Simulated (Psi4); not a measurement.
# CBr2F2 (dibromodifluoromethane): B3LYP/6-31G(d) (spherical functions)

What is the energy change on altering one bond length of CBr2F2 (dibromodifluoromethane) at B3LYP/6-31G* (spherical functions)? 

Program for the calculation: Psi4 1.11.

1 further run of the same task is left out (it didn't finish).

**Measured values to compare with.**

NIST CCCBDB quotes, for the gas: dipole moment 0.66 D.

The results are compared with them further down.

## (1) The structure to begin with

CBr2F2 has 5 atoms, charge 0, and is taken as a singlet. SMILES: `FC(F)(Br)Br`. The shape is that of a PBE0-D4/def2-TZVP optimisation.

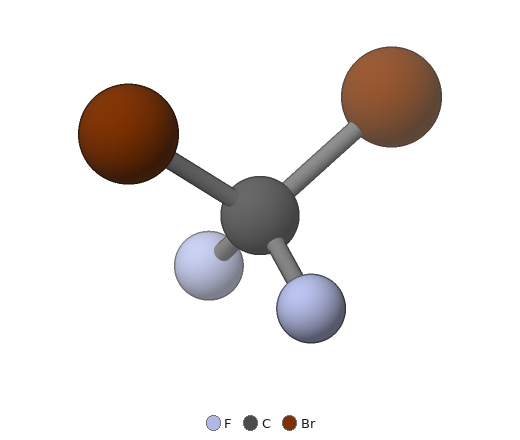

The structure, seen from a chosen angle (fluorine light blue, carbon dark grey, bromine brown).

## (2) A single-point energy at B3LYP/6-31G(d) (spherical functions)

File input.in:

```
memory 1.6 GB

molecule {
  0 1
  F     -0.970400    -0.113400     0.986300
  C      0.004800    -0.087600     0.090900
  F      0.914800    -0.981400     0.446600
  Br    -0.709300    -0.561200    -1.642100
  Br     0.810000     1.669900     0.077000
  symmetry c1
  no_reorient
  no_com
}

set {
  reference            rks
  puream               true
  e_convergence        1e-09
  d_convergence        1e-08
  scf_type             pk
  dft_radial_points    99
  dft_spherical_points 590
}

result = energy("b3lyp/6-31G*")
```

Run with:

```bash
psi4 -i input.in -o input.out -n 1
```

input.out:

```text
[...]
  Running in c1 symmetry.
[...]
  Nuclear repulsion =  629.560197423438240
[...]
  Multiplicity = 1
[...]
  Nalpha       = 47
  Nbeta        = 47
[...]
    Number of basis functions: 106
[...]
   @RKS iter   1: -5384.88428485029817   -2.36154e+00   1.97143e-02 ADIIS/DIIS
[...]
   @RKS iter  11: -5385.50726384463087   -9.09495e-12   5.20751e-09 DIIS
[...]
    Orbital Energies [Eh]
    ---------------------
    Doubly Occupied:
       1A   -482.844304     2A   -482.844295     3A    -62.540417
       4A    -62.540400     5A    -56.359951     6A    -56.359946
       7A    -56.355877     8A    -56.355872     9A    -56.355852
      10A    -56.355846    11A    -24.757207    12A    -24.757174
      13A    -10.461171    14A     -8.737733    15A     -8.737724
      16A     -6.568670    17A     -6.568663    18A     -6.554316
      19A     -6.554310    20A     -6.554260    21A     -6.554255
      22A     -2.662521    23A     -2.662500    24A     -2.658450
      25A     -2.658398    26A     -2.658395    27A     -2.658385
      28A     -2.647024    29A     -2.647022    30A     -2.647018
      31A     -2.647017    32A     -1.323159    33A     -1.256038
      34A     -0.859963    35A     -0.809542    36A     -0.688785
[...]
  @RKS Final Energy: -5385.50726384463087
   => Energetics <=
    Nuclear Repulsion Energy =            629.5601974234382396
    One-Electron Energy =               -8747.9262834564215154
    Two-Electron Energy =                2901.0256386609994479
    DFT Exchange-Correlation Energy =    -168.1668164726470138
    Empirical Dispersion Energy =           0.0000000000000000
    VV10 Nonlocal Energy =                  0.0000000000000000
    Total Energy =                      -5385.5072638446308702
[...]
 Multipole Moments:
 ------------------------------------------------------------------------------------
     Multipole            Electronic (a.u.)      Nuclear  (a.u.)        Total (a.u.)
 ------------------------------------------------------------------------------------
 L = 1.  Multiply by 2.5417464519 to convert [e a0] to [Debye]
 Dipole X            :         -5.7655319            5.7691449            0.0036130
 Dipole Y            :        -53.6656782           53.7167879            0.0511097
 Dipole Z            :         78.0462131          -78.1156088           -0.0693958
 Magnitude           :                                                    0.0862614
[...]
```

Wall time 17 s (1 thread of Intel Xeon Platinum 8259CL at 2.50GHz (Skylake/Cascade Lake), shared host); peak memory 0.61 GiB.

## (3) The distorted shape

File cbr2f2.py:

```python
import psi4

psi4.set_memory(1600000000)
psi4.set_num_threads(1)
psi4.core.set_output_file('psi4.out', False)

geom = psi4.geometry("""
0 1
F     -2.29028192    -1.21067383     1.87171703
C     -0.44742101    -1.16191889     0.17965626
F      1.27222977    -2.85095610     0.85183185
Br    -1.79687443    -2.05689319    -3.09523911
Br     1.53067816     3.15565366     0.14550891
units bohr
symmetry c1
""")

psi4.set_options({
    'basis': '6-31G*',
    'reference': 'rks',
    'puream': True,
    'e_convergence': 1e-09,
    'd_convergence': 1e-08,
    'scf_type': 'pk',
    'dft_radial_points': 99,
    'dft_spherical_points': 590,
})

energy_value, wavefunction = psi4.energy('b3lyp', molecule=geom, return_wfn=True)
psi4.oeprop(wavefunction, 'QUADRUPOLE', 'LOWDIN_CHARGES', 'MULLIKEN_CHARGES')
print('E =', round(energy_value, 9))
```

Run with:

```bash
python cbr2f2.py
```

psi4.out:

```text
[...]
  Running in c1 symmetry.
[...]
  Nuclear repulsion =  568.817042321706595
[...]
  Multiplicity = 1
[...]
  Nalpha       = 47
  Nbeta        = 47
[...]
    Number of basis functions: 106
[...]
   @RKS iter   1: -5384.73804315837242   -2.53902e+00   1.99814e-02 ADIIS/DIIS
[...]
   @RKS iter  13: -5385.46955733046889   -6.36646e-12   6.85552e-09 DIIS
[...]
    Orbital Energies [Eh]
    ---------------------
    Doubly Occupied:
       1A   -482.867682     2A   -482.822032     3A    -62.563459
       4A    -62.516508     5A    -56.383223     6A    -56.378935
       7A    -56.378783     8A    -56.336354     9A    -56.332148
      10A    -56.332135    11A    -24.786618    12A    -24.786586
      13A    -10.486404    14A     -8.760547    15A     -8.711852
      16A     -6.591997    17A     -6.577045    18A     -6.576543
      19A     -6.542469    20A     -6.528457    21A     -6.528428
      22A     -2.685668    23A     -2.681563    24A     -2.681163
      25A     -2.669340    26A     -2.669338    27A     -2.635841
      28A     -2.632166    29A     -2.632147    30A     -2.621136
      31A     -2.621136    32A     -1.343457    33A     -1.277823
      34A     -0.855085    35A     -0.757156    36A     -0.712595
[...]
  @RKS Final Energy: -5385.46955733046889
   => Energetics <=
    Nuclear Repulsion Energy =            568.8170423217065945
    One-Electron Energy =               -8626.2518944691055367
    Two-Electron Energy =                2840.0169575245104170
    DFT Exchange-Correlation Energy =    -168.0516627075815279
    Empirical Dispersion Energy =           0.0000000000000000
    VV10 Nonlocal Energy =                  0.0000000000000000
    Total Energy =                      -5385.4695573304688878
[...]
 Multipole Moments:
 ------------------------------------------------------------------------------------
     Multipole            Electronic (a.u.)      Nuclear  (a.u.)        Total (a.u.)
 ------------------------------------------------------------------------------------
 L = 1.  Multiply by 2.5417464519 to convert [e a0] to [Debye]
 Dipole X            :          0.1075852           -0.4862084           -0.3786232
 Dipole Y            :          2.3860889           -3.0817007           -0.6956118
 Dipole Z            :         -3.4617682            3.2580926           -0.2036755
 Magnitude           :                                                    0.8177500
 L = 2.  Multiply by 1.3450342976 to convert [e a0^2] to [Debye ang]
 Quadrupole XX       :       -291.9387512          253.2249429          -38.7138083
 Quadrupole XY       :       -292.3879602          292.7245718            0.3366116
[...]
  Mulliken Charges: (a.u.)
   Center  Symbol    Alpha    Beta     Spin     Total
       1     F     4.59995  4.59995  0.00000 -0.19990
       2     C     2.73549  2.73549  0.00000  0.52902
       3     F     4.59996  4.59996  0.00000 -0.19993
       4    BR    17.47731 17.47731  0.00000  0.04538
       5    BR    17.58729 17.58729  0.00000 -0.17458
   Total alpha = 47.00000, Total beta = 47.00000, Total charge =  0.00000
  Lowdin Charges: (a.u.)
   Center  Symbol    Alpha    Beta     Spin     Total
       1     F     4.51356  4.51356  0.00000 -0.02712
[...]
```

The script printed:

```text
E = -5385.46955733
```

It took 18 s on 1 thread of Intel Xeon Platinum 8259CL at 2.50GHz (Skylake/Cascade Lake), shared host; peak memory 0.66 GiB.

## (4) Summary of results

Level: B3LYP/6-31G* (spherical functions).

| quantity | value |
| --- | --- |
| first shape: total energy | -5385.50726 Eh |
| first shape: dipole moment | 0.22 D |
| first shape: HOMO energy | -8.20 eV |
| first shape: LUMO energy | -1.87 eV |
| first shape: HOMO–LUMO gap | 6.32 eV |
| distorted shape: total energy | -5385.46956 Eh |
| distorted shape: dipole moment | 2.08 D |
| distorted shape: HOMO energy | -7.93 eV |
| distorted shape: LUMO energy | -4.36 eV |
| distorted shape: HOMO–LUMO gap | 3.57 eV |
| energy change with the C2–Br5 bond stretched from 1.933 to 2.513 Å | 1.026 eV |

**Reading.** With the C2–Br5 bond stretched from 1.933 to 2.513 Å the energy rises by 1.03 eV (99 kJ/mol). The first shape isn't relaxed at this level, so the change isn't measured from a minimum. Experiment gives 0.66 D for the dipole moment (NIST CCCBDB), so the computed value is 0.44 D (67 %) too low.
